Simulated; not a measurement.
**Single-point calculation of CH$_{2}$InO**

- system: CH$_{2}$InO, multiplicity 2
- method: UKS wB97M-V/def2-TZVPP

The geometry comes from this level: PBE0-D4/def2-TZVP.

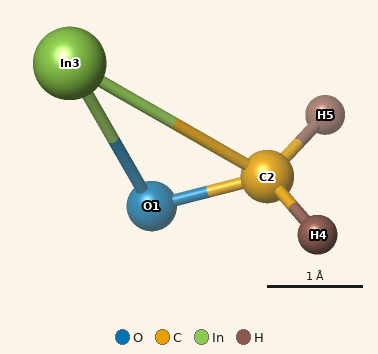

**Figure 1.** The input geometry (ball-and-stick view, seen at a tilt; atoms are numbered from 1 in the order of the input). Sticks mark near contacts.

## The input
```yaml
crystal:
  periodic: [false, false, false]
  atoms:
    - {symbol: O, position_ang: [-1.221777, 0.009375, -0.077558]}
    - {symbol: C, position_ang: [-0.519454, -1.084580, 0.043566]}
    - {symbol: In, position_ang: [0.490736, 1.265508, 0.424459]}
    - {symbol: H, position_ang: [-0.584116, -1.678310, 0.960403]}
    - {symbol: H, position_ang: [-0.124350, -1.583208, -0.846684]}
basis:
  gaussian: {orbitals: def2-TZVPP}
magnetization: {spin_polarized: true, initial_magnetization: 1}
hamiltonian: {xc: {name: wB97M-V}}
```

Hardware: 2 threads of Arm Neoverse V1, 23 GiB of memory available, shared host.

Launched with:
```bash
dft run in.yaml --threads 2 --pin off --events-out ev --progress --plain --max-ram 4352MiB
```

## What the program printed
```
Functional definition: wB97M-V
  name "wB97M-V"
  cite "Mardirossian & Head-Gordon, J. Chem. Phys. 144, 214110 (2016) doi:10.1063/1.4952647"
  cite "Becke, J. Chem. Phys. 107, 8554 (1997) doi:10.1063/1.475007"
  cite "Vydrov & Van Voorhis, J. Chem. Phys. 133, 244103 (2010) doi:10.1063/1.3521275"
  # Of w^i u^j: cxij and so on, Table III.
  parameter omega = 0.3/bohr
  parameter cx = 0.15
  parameter cx01 = 1.007
  parameter cx10 = 0.259
  parameter css00 = 0.443
  parameter css04 = -1.437
  parameter css10 = -4.535
  parameter css20 = -3.390
  parameter css43 = 4.278
  parameter cos00 = 1.000
  parameter cos10 = 1.358
  parameter cos20 = 2.924
  parameter cos21 = -8.812
  parameter cos60 = -1.390
  parameter cos61 = 9.142
  parameter b = 6.0
  parameter c = 0.01
  gx(w, u) = 1 - cx + cx01*u + cx10*w
  gss(w, u) = css00 + css04*u^4 + css10*w + css20*w^2 + css43*w^4*u^3
  gos(w, u) = cos00 + cos10*w + (cos20 + cos21*u)*w^2 + (cos60 + cos61*u)*w^6
  exchange = spin_sum(e_x_unif_sr(omega)*gx(b97_w, b97_u_x)) + cx*exact_x_sr(omega) + exact_x_lr(omega)
  correlation = spin_sum(e_c_pw_mod_same_spin*gss(b97_w, b97_u_same))
      + integral(e_c_pw_mod_opposite_spin*gos(b97_w_opposite, b97_u_opposite)) + vv10(b, c)
873 factors; their error is unknown
195 factors; integrals over basis functions are off by at most 5.2e-5 eV
mean field evaluation 1: about -8283.2232 eV, gradient 3.5e1 eV
mean field evaluation 2: about -8274.9913 eV, gradient 6.0e1 eV
mean field evaluation 4: about -8288.3913 eV, gradient 2.5e0 eV
mean field evaluation 8: about -8288.4341 eV, gradient 1.4e-1 eV
mean field evaluation 16: about -8288.4647 eV, gradient 4.1e-3 eV
mean field -8288.46467323 eV, -304.5954586182 hartree, gradient 6.4e-5 eV, S^2 0.753214; 0 other end points of the search recorded, 0 dependent functions left out
reference -8288.46472346 eV, -304.5954604640 hartree; 19, 18 occupied and 121, 122 virtual orbitals, 873 factors
Total energy: -8288.46472346 eV, -304.5954604640 hartree
```

## Key numbers

| quantity | value |
| --- | --- |
| outcome | converged |
| total energy | −8288.4647 eV |
| ⟨S²⟩ | 0.753 |
| SCF solution under orbital rotations | stable |
| wall time | 18 s (CPU time 32 s) |
| peak memory | 0.45 GiB |
